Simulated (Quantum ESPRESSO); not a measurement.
# AgCl (Fm-3m): functionals and potentials for phonons, part 2 of 4

Aim: how far do the phonons of AgCl (Fm-3m) hang on the functional and the potentials?

Quantum ESPRESSO 7.5; DFT LDA, scalar-relativistic, plane waves, PseudoDojo norm-conserving pseudopotentials.

So far. Step 2 (A first look): A gap of 0.61 eV opens on this mesh, so the crystal is taken as an insulator; the start stands at -5.5 GPa. Step 4 (Self-consistent run for the response): The cell stands at -0.014 GPa, close enough for phonons.

## 5. Zone-centre response

At q = 0 one unit cell holds all displacements; symmetry groups them into irreducible representations that are solved one by one. The response to a field gives ε∞ and the Born charges, which polar modes need.

Contents of ph.in:

```
phonons
 &inputph
    prefix='x',
    outdir='./tmp',
    fildyn='g.dyn',
    tr2_ph=1.0d-18,
    epsil=.true.,
 /
0.000000000000 0.000000000000 0.000000000000
```

On the command line:

```console
$ OMP_NUM_THREADS=1 mpirun -n 4 ph.x -nk 4 -in ph.in > ph.out
```

The log of the run:

```text
[banners, grids, parts of the stress and lines that vanish by symmetry left out]
[banner, memory and clock lines left out]
Program PHONON v.7.5

     ./tmp/x.save/

     IMPORTANT: XC functional enforced from input :
     Exchange-correlation= PW
                           (   1   4   0   0   0   0   0)
     Any further DFT definition will be discarded
     Please, verify this is what you really want

     G-vector sticks info

     Reading collected, re-writing distributed wavefunctions in ./tmp/

     Number and degeneracy of irreps per q-point
       N         xq(1)         xq(2)         xq(3)   N irreps
       1   0.000000000   0.000000000   0.000000000       2
        3   3

     Calculation of q =    0.0000000   0.0000000   0.0000000

     phonons

     bravais-lattice index     =            0
     lattice parameter (alat)  =       7.1548  a.u.
     unit-cell volume          =     258.9874 (a.u.)^3
     number of atoms/cell      =            2
     number of atomic types    =            2
     kinetic-energy cut-off    =      86.0000  Ry
     charge density cut-off    =     344.0000  Ry
     convergence threshold     =      1.0E-18
     beta                      =       0.7000
     number of iterations used =            4
     Exchange-correlation= PW
                           (   1   4   0   0   0   0   0)

     celldm(1)=    7.15481  celldm(2)=    0.00000  celldm(3)=    0.00000
     celldm(4)=    0.00000  celldm(5)=    0.00000  celldm(6)=    0.00000

     crystal axes: (cart. coord. in units of alat)
               a(1) = (  0.0000  0.7071  0.7071 )
               a(2) = (  0.7071  0.0000  0.7071 )
               a(3) = (  0.7071  0.7071  0.0000 )

     reciprocal axes: (cart. coord. in units 2 pi/alat)
               b(1) = ( -0.7071  0.7071  0.7071 )
               b(2) = (  0.7071 -0.7071  0.7071 )
               b(3) = (  0.7071  0.7071 -0.7071 )

     Atoms inside the unit cell:

     Cartesian axes

     site n.  atom      mass           positions (alat units)
        1  Ag    107.8682   tau(    1) = (    0.00000    0.00000    0.00000  )
        2  Cl     35.4500   tau(    2) = (    0.70711    0.70711    0.70711  )

     Computing dynamical matrix for
                    q = (   0.0000000   0.0000000   0.0000000 )

     49 Sym.Ops. (with q -> -q+G )

     G cutoff =  446.0612  (  27941 G-vectors)     FFT grid: ( 45, 45, 45)
     number of k points=    29
                       cart. coord. in units 2pi/alat
        k(    1) = (   0.0000000   0.0000000   0.0000000), wk =   0.0039062
        k(    2) = (   0.0883883   0.0883883  -0.0883883), wk =   0.0312500
        k(    3) = (   0.1767767   0.1767767  -0.1767767), wk =   0.0312500
        [... further k-points left out ...]

     PseudoPot. # 1 for Ag read from file:
     ./pseudo/Ag.upf
     Pseudo is Norm-conserving + core correction, Zval = 19.0
     Using radial grid of 1484 points,  6 beta functions with:
                l(1) =   0
                l(2) =   0
                l(3) =   1
                l(4) =   1
                l(5) =   2
                l(6) =   2

     PseudoPot. # 2 for Cl read from file:
     ./pseudo/Cl.upf
     Pseudo is Norm-conserving + core correction, Zval =  7.0
     Using radial grid of 1016 points,  6 beta functions with:
                l(1) =   0
                l(2) =   0
                l(3) =   1
                l(4) =   1
                l(5) =   2
                l(6) =   2

     Mode symmetry, O_h (m-3m)  point group:

     Electric field:
     Dielectric constant
     Born effective charges as d Force / d E

     Atomic displacements:
     There are    2 irreducible representations

     Representation     1      3 modes -  To be done

     Representation     2      3 modes -  To be done

     Alpha used in Ewald sum =   2.8000

     Electric Fields Calculation

      iter #   1   av.it.:   8.7
      thresh= 1.000E-02 alpha_mix =  0.700 |ddv_scf|^2 =  7.097E-08

      iter #   2   av.it.:  16.4
      thresh= 2.664E-05 alpha_mix =  0.700 |ddv_scf|^2 =  6.778E-09

      iter #   3   av.it.:  16.0
      thresh= 8.233E-06 alpha_mix =  0.700 |ddv_scf|^2 =  1.845E-10

      iter #   4   av.it.:  16.0
      thresh= 1.358E-06 alpha_mix =  0.700 |ddv_scf|^2 =  5.269E-12

      iter #   5   av.it.:  16.4
      thresh= 2.295E-07 alpha_mix =  0.700 |ddv_scf|^2 =  8.084E-14

      iter #   6   av.it.:  15.8
      thresh= 2.843E-08 alpha_mix =  0.700 |ddv_scf|^2 =  3.902E-15

      iter #   7   av.it.:  15.8
      thresh= 6.246E-09 alpha_mix =  0.700 |ddv_scf|^2 =  2.675E-18

      iter #   8   av.it.:  16.6
      thresh= 1.635E-10 alpha_mix =  0.700 |ddv_scf|^2 =  1.093E-19

     End of electric fields calculation

          Dielectric constant in cartesian axis

          (       5.877301079      -0.000000000      -0.000000000 )
          (      -0.000000000       5.877301079      -0.000000000 )
          (      -0.000000000      -0.000000000       5.877301079 )

          Effective charges (d Force / dE) in cartesian axis without acoustic sum rule applied (asr)

           atom    1  Ag    Mean Z*:        1.41566
      Ex  (        1.41566        0.00000        0.00000 )
      Ey  (        0.00000        1.41566        0.00000 )
      Ez  (       -0.00000        0.00000        1.41566 )
           atom    2  Cl    Mean Z*:       -1.41991
      Ex  (       -1.41991        0.00000        0.00000 )
      Ey  (        0.00000       -1.41991        0.00000 )
      Ez  (        0.00000        0.00000       -1.41991 )

          Effective charges Sum: Mean:       -0.00425
             -0.00425        0.00000        0.00000
              0.00000       -0.00425        0.00000
              0.00000        0.00000       -0.00425

          Effective charges (d Force / dE) in cartesian axis with asr applied:
           atom    1  Ag    Mean Z*:        1.41779
      E*x (        1.41779        0.00000       -0.00000 )
      E*y (       -0.00000        1.41779        0.00000 )
      E*z (       -0.00000       -0.00000        1.41779 )
           atom    2  Cl    Mean Z*:       -1.41779
      E*x (       -1.41779       -0.00000        0.00000 )
      E*y (        0.00000       -1.41779       -0.00000 )
      E*z (        0.00000        0.00000       -1.41779 )

     Representation #   1 modes #   1   2   3

     Self-consistent Calculation

      iter #   1   av.it.:   8.4
      thresh= 1.000E-02 alpha_mix =  0.700 |ddv_scf|^2 =  2.460E-07

      iter #   2   av.it.:  16.4
      thresh= 4.960E-05 alpha_mix =  0.700 |ddv_scf|^2 =  4.046E-08

      iter #   3   av.it.:  16.2
      thresh= 2.012E-05 alpha_mix =  0.700 |ddv_scf|^2 =  3.373E-10

      iter #   4   av.it.:  16.2
      thresh= 1.837E-06 alpha_mix =  0.700 |ddv_scf|^2 =  4.064E-12

      iter #   5   av.it.:  16.6
      thresh= 2.016E-07 alpha_mix =  0.700 |ddv_scf|^2 =  1.883E-13

      iter #   6   av.it.:  16.3
      thresh= 4.339E-08 alpha_mix =  0.700 |ddv_scf|^2 =  2.782E-16

[...]
End of self-consistent calculation

     Convergence has been achieved

     Representation #   2 modes #   4   5   6

     Self-consistent Calculation

[...]
iter #   2   av.it.:  17.2
      thresh= 2.490E-04 alpha_mix =  0.700 |ddv_scf|^2 =  9.104E-07

      iter #   3   av.it.:  16.8
      thresh= 9.542E-05 alpha_mix =  0.700 |ddv_scf|^2 =  4.035E-09

      iter #   4   av.it.:  17.1
      thresh= 6.352E-06 alpha_mix =  0.700 |ddv_scf|^2 =  1.721E-10

      iter #   5   av.it.:  17.4
      thresh= 1.312E-06 alpha_mix =  0.700 |ddv_scf|^2 =  2.276E-13

      iter #   6   av.it.:  17.3
      thresh= 4.771E-08 alpha_mix =  0.700 |ddv_scf|^2 =  5.150E-15

      iter #   7   av.it.:  17.1
      thresh= 7.176E-09 alpha_mix =  0.700 |ddv_scf|^2 =  1.869E-17

      iter #   8   av.it.:  16.9
      thresh= 4.323E-10 alpha_mix =  0.700 |ddv_scf|^2 =  9.319E-19

     End of self-consistent calculation

     Convergence has been achieved

     Number of q in the star =    1
     List of q in the star:
          1   0.000000000   0.000000000   0.000000000

          Dielectric constant in cartesian axis

          (       5.877301079      -0.000000000      -0.000000000 )
          (      -0.000000000       5.877301079      -0.000000000 )
          (      -0.000000000      -0.000000000       5.877301079 )

          Effective charges (d Force / dE) in cartesian axis without acoustic sum rule applied (asr)

           atom    1  Ag    Mean Z*:        1.41566
      Ex  (        1.41566        0.00000        0.00000 )
      Ey  (        0.00000        1.41566        0.00000 )
      Ez  (       -0.00000        0.00000        1.41566 )
           atom    2  Cl    Mean Z*:       -1.41991
      Ex  (       -1.41991        0.00000        0.00000 )
      Ey  (        0.00000       -1.41991        0.00000 )
      Ez  (        0.00000        0.00000       -1.41991 )

          Effective charges Sum: Mean:       -0.00425
             -0.00425        0.00000        0.00000
              0.00000       -0.00425        0.00000
              0.00000        0.00000       -0.00425

          Effective charges (d Force / dE) in cartesian axis with asr applied:
           atom    1  Ag    Mean Z*:        1.41779
      E*x (        1.41779        0.00000       -0.00000 )
      E*y (       -0.00000        1.41779        0.00000 )
      E*z (       -0.00000       -0.00000        1.41779 )
           atom    2  Cl    Mean Z*:       -1.41779
      E*x (       -1.41779       -0.00000        0.00000 )
      E*y (        0.00000       -1.41779       -0.00000 )
      E*z (        0.00000        0.00000       -1.41779 )

     Diagonalizing the dynamical matrix

     q = (    0.000000000   0.000000000   0.000000000 )

 **************************************************************************
     freq (    1) =      -0.041795 [THz] =      -1.394118 [cm-1]
     freq (    2) =      -0.041795 [THz] =      -1.394118 [cm-1]
     freq (    3) =      -0.041795 [THz] =      -1.394118 [cm-1]
     freq (    4) =       3.906544 [THz] =     130.308291 [cm-1]
     freq (    5) =       3.906544 [THz] =     130.308291 [cm-1]
     freq (    6) =       3.906544 [THz] =     130.308291 [cm-1]
 **************************************************************************

     Mode symmetry, O_h (m-3m)  point group:

     freq (   1-   3) =         -1.4  [cm-1]   --> T_1u G_15  G_4- I
     freq (   4-   6) =        130.3  [cm-1]   --> T_1u G_15  G_4- I
```

It took 3.9 min on 4 MPI ranks of Intel Xeon at 2.70GHz, shared host.

This step gave:

| Quantity | Value |
| --- | --- |
| miss of the charge sum rule | 0.004250 e |
| largest acoustic frequency at the zone centre before the sum rule | -1.39 cm⁻¹ |
| highest optical zone-centre mode (no LO-TO term) | 130.3 cm⁻¹ |
| lowest optical zone-centre mode | 130.3 cm⁻¹ |
| mean high-frequency dielectric constant | 5.877 |
| largest Born charge in size (third of the trace) | 1.420 e |

Born charge (rows field, columns displacement), before the sum rule (e), principal values of the symmetric part by kind of site:

```
atom  atoms with these values    low  middle   high   mean
 Ag1                        1   1.42    1.42   1.42   1.42
 Cl2                        1  -1.42   -1.42  -1.42  -1.42
```

In full for Ag1:

```
1.42 0.00 0.00
0.00 1.42 0.00
0.00 0.00 1.42
```

High-frequency dielectric tensor:

```
5.88 0.00 0.00
0.00 5.88 0.00
0.00 0.00 5.88
```

The acoustic modes at Γ come out as far as 1.4 cm⁻¹ from zero, where they should vanish, a small numerical error; the Born charges miss their sum rule by 0.0043 e, which is good.

## 6. Modes with the sum rule

A rigid shift of the crystal must cost nothing, but grids and finite bases break this; the acoustic sum rule is imposed before the matrix is diagonalised again. With Born charges the intensities follow, and the static dielectric tensor.

Contents of dynmat.in:

```
 &input
    fildyn='g.dyn',
    asr='simple',
    fileig='dynmat.eig',
    lperm=.true.,
 /
```

On the command line:

```console
$ dynmat.x -in dynmat.in > dynmat.out
```

The log of the run:

```text
[banner, memory and clock lines left out]
Program DYNMAT v.7.5

     Reading Dynamical Matrix from file g.dyn
     ...Force constants read
     ...epsilon and Z* read
     A direction for q was not specified:TO-LO splitting will be absent

     Polarizability (A^3 units)
     multiply by 0.380841 for Clausius-Mossotti correction
        14.895384   -0.000000   -0.000000
        -0.000000   14.895384   -0.000000
        -0.000000   -0.000000   14.895384

     IR activities are in (D/A)^2/amu units

# mode   [cm-1]    [THz]      IR
    1      0.00    0.0000    0.0000
    2      0.00    0.0000    0.0000
    3      0.00    0.0000    0.0000
    4    130.32    3.9070    1.7381
    5    130.32    3.9070    1.7381
    6    130.32    3.9070    1.7381

Electronic dielectric permittivity tensor (relative, adimensional)
         5.877301   -0.000000   -0.000000
        -0.000000    5.877301   -0.000000
        -0.000000   -0.000000    5.877301

 ... with zone-center polar mode contributions
        11.564687    0.000000    0.000000
         0.000000   11.564687    0.000000
         0.000000    0.000000   11.564687
```

Run time: 0.73 s. Hardware: 1 thread.

Numbers from this step:

```yaml
mean_static_dielectric_constant: 11.56
```

Unit eigenvectors of the mass-weighted matrix after the sum rule; no LO-TO term. Modes at Γ, with each element's share of the kinetic energy:

```csv
mode,frequency (cm⁻¹),symmetry,Ag %,Cl %
1,0.0,acoustic,75,25
2,0.0,acoustic,75,25
3,0.0,acoustic,75,25
4,130.3,T1u,25,75
5,130.3,T1u,25,75
6,130.3,T1u,25,75
```

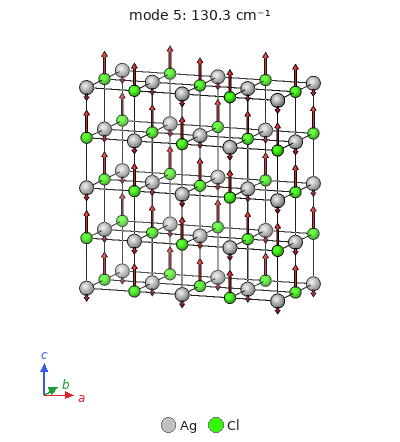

Displacement patterns of mode 5 at Γ; arrows are exaggerated. 2×1×2 conventional cells are drawn. Some periodic images of atoms are drawn too.

Degenerate modes summed, no LO-TO term. Lines of the infrared spectrum (strongest = 100):

| position (cm⁻¹) | lines merged | label | IR intensity, relative |
| --- | --- | --- | --- |
| 130 | 3 | T1u | 100 |

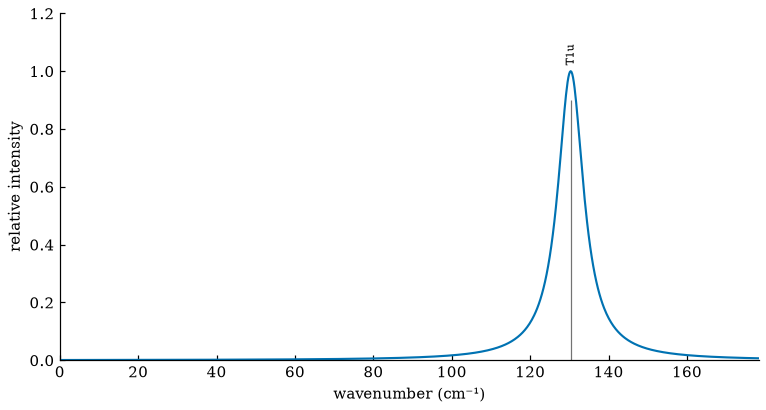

The infrared spectrum, broadened with Lorentzians of width 8 cm⁻¹; bars mark the lines.

Static dielectric tensor (ions relaxed, fixed cell):

```
11.56  0.00  0.00
 0.00 11.56  0.00
 0.00  0.00 11.56
```

The rule moves no optical mode by more than 0.1 cm⁻¹.

## 7. Modes along a direction of q (1 0 0)

A longitudinal polar mode sets up a macroscopic field that stiffens it; the term hangs on the direction from which q goes to zero.

Contents of dynmat.in:

```
 &input
    fildyn='g.dyn',
    asr='simple',
    fileig='dynmat.eig',
    q(1)=1.0,
    q(2)=0.0,
    q(3)=0.0,
 /
```

On the command line:

```console
$ dynmat.x -in dynmat.in > dynmat.out
```

The log of the run:

```text
[banner, memory and clock lines left out]
Program DYNMAT v.7.5

     Reading Dynamical Matrix from file g.dyn
     ...Force constants read
     ...epsilon and Z* read

     Polarizability (A^3 units)
     multiply by 0.380841 for Clausius-Mossotti correction
        14.895384   -0.000000   -0.000000
        -0.000000   14.895384   -0.000000
        -0.000000   -0.000000   14.895384

     IR activities are in (D/A)^2/amu units

# mode   [cm-1]    [THz]      IR
    1      0.00    0.0000    0.0000
    2      0.00    0.0000    0.0000
    3      0.00    0.0000    0.0000
    4    130.32    3.9070    1.7381
    5    130.32    3.9070    1.7381
    6    182.81    5.4805    1.7381
```

The job ended after 0.68 s (1 thread).

This step gave:

| Item | Value |
| --- | --- |
| highest mode moved by the LO-TO term | 182.8 cm⁻¹ |

Zone-centre frequencies as printed; negative means imaginary. Modes:

| mode | frequency (cm⁻¹) |
| --- | --- |
| 1 | 0 |
| 2 | 0 |
| 3 | 0 |
| 4 | 130.3 |
| 5 | 130.3 |
| 6 | 182.8 |

The field moves one mode, from 130 to 183 cm⁻¹; the others stay.

## 8. Relaxation, PBE, PseudoDojo NC

Each level has its own equilibrium cell, and frequencies belong to that cell.

The potential files change with the level, under the same file names as before.

This step: DFT PBE, scalar-relativistic, plane waves, PseudoDojo norm-conserving pseudopotentials (Quantum ESPRESSO 7.5).

Contents of relax.in:

```
 &control
    calculation='vc-relax',
    prefix='x',
    outdir='./tmp',
    pseudo_dir='./pseudo',
    tprnfor=.true.,
    tstress=.true.,
    forc_conv_thr=2.0d-05,
    etot_conv_thr=1.0d-07,
    nstep=40,
 /
 &system
    ibrav=0,
    nat=2,
    ntyp=2,
    ecutwfc=98,
    occupations='fixed',
    nbnd=15,
 /
 &electrons
    conv_thr=1.0d-11,
    mixing_beta=0.7,
    electron_maxstep=100,
 /
 &ions
 /
 &cell
    press_conv_thr=0.2,
 /
ATOMIC_SPECIES
 Ag    107.8682  Ag.upf
 Cl     35.4500  Cl.upf
CELL_PARAMETERS angstrom
     0.000000000    2.677219623    2.677219623
     2.677219623    0.000000000    2.677219623
     2.677219623    2.677219623    0.000000000
ATOMIC_POSITIONS crystal
 Ag     0.000000000   0.000000000   0.000000000
 Cl     0.500000000   0.500000000   0.500000000
K_POINTS automatic
 8 8 8 0 0 0
```

On the command line:

```console
$ OMP_NUM_THREADS=1 mpirun -n 4 pw.x -nk 4 -in relax.in > relax.out
```

The log of the run:

```text
[banners, grids, parts of the stress and lines that vanish by symmetry left out]
[banner, memory and clock lines left out]
Program PWSCF v.7.5

[...]
kinetic-energy cutoff     =      98.0000  Ry
     charge density cutoff     =     392.0000  Ry
     scf convergence threshold =      1.0E-11
[...]
energy convergence thresh.=      1.0E-07
     force convergence thresh. =      2.0E-05
     press convergence thresh. =      2.0E-01
     Exchange-correlation= PBE
                           (   1   4   3   4   0   0   0)
[...]
48 Sym. Ops., with inversion, found
[...]
number of k points=    29
[...]
End of self-consistent calculation
[...]
highest occupied, lowest unoccupied level (ev):    10.0376   10.9512
!    total energy              =    -342.88805093 Ry
[...]
convergence has been achieved in   9 iterations
[...]
kinetic-energy cutoff     =      98.0000  Ry
     charge density cutoff     =     392.0000  Ry
     scf convergence threshold =      1.0E-13
[...]
press convergence thresh. =      2.0E-01
     Exchange-correlation= PBE
                           (   1   4   3   4   0   0   0)
[...]
48 Sym. Ops., with inversion, found
[...]
number of k points=    29
[...]
End of self-consistent calculation
[...]
highest occupied, lowest unoccupied level (ev):     7.5626    8.4866
!    total energy              =    -342.89782167 Ry
[...]
convergence has been achieved in  11 iterations
[...]
atom    1 type  1   force =     0.00000000    0.00000000    0.00000000
     atom    2 type  2   force =    -0.00000000    0.00000000    0.00000000
     Total force =     0.000000     Total SCF correction =     0.000000
[...]
total   stress  (Ry/bohr**3)                   (kbar)     P=       -0.02
[...]
XML data file, charge density, pseudopotentials, collected wavefunctions
```

Wall time 70 s (4 MPI ranks); 4.7 min of CPU time.

Relaxation path:

```csv
step,energy less that of the first step (eV),largest force (eV/Å),pressure (GPa),volume (Å³)
1,0.0000,0.0000,8.53,38.38
2,-0.0722,0.0000,5.27,40.07
3,-0.1174,0.0000,2.41,41.99
4,-0.1324,0.0000,0.39,43.76
5,-0.1328,0.0000,0.04,44.11
6,-0.1329,0.0000,0.00,44.15
7,-0.1329,0.0000,0.00,44.15
8,-0.1329,0.0000,0.00,44.15
```

```csv
"conventional cell, symmetrised",before,after,change
a (Å),5.354,5.611,+4.8 %
b (Å),5.354,5.611,+4.8 %
c (Å),5.354,5.611,+4.8 %
volume (Å³/atom),19.19,22.08,+15.0 %
```

The relaxed structure:

```
CELL_PARAMETERS angstrom
0.00000 2.80527 2.80527
2.80527 0.00000 2.80527
2.80527 2.80527 0.00000
ATOMIC_POSITIONS crystal
Ag 0.00000 0.00000 0.00000
Cl 0.50000 0.50000 0.50000
```

Numbers from this step:

```yaml
volume_per_atom: 22.08 Å³
pressure: -0.002 GPa
gap_on_the_k_mesh: 0.9240 eV
```

The volume changes by +15.0 % from the cell with which this run began.

[end of part 2 of 4]

[Host names and launcher messages were left out of these logs when they were recorded.]

[Logs are printed without paths, hosts, clocks, repeated set-up lines and the standing remarks that a program may print on its own settings, such as how far it seeks lower states.]

[Hosts, paths, dates, database ids (printed as entryN), source tags and the programs' standing remarks are cut or masked in the printed files.]
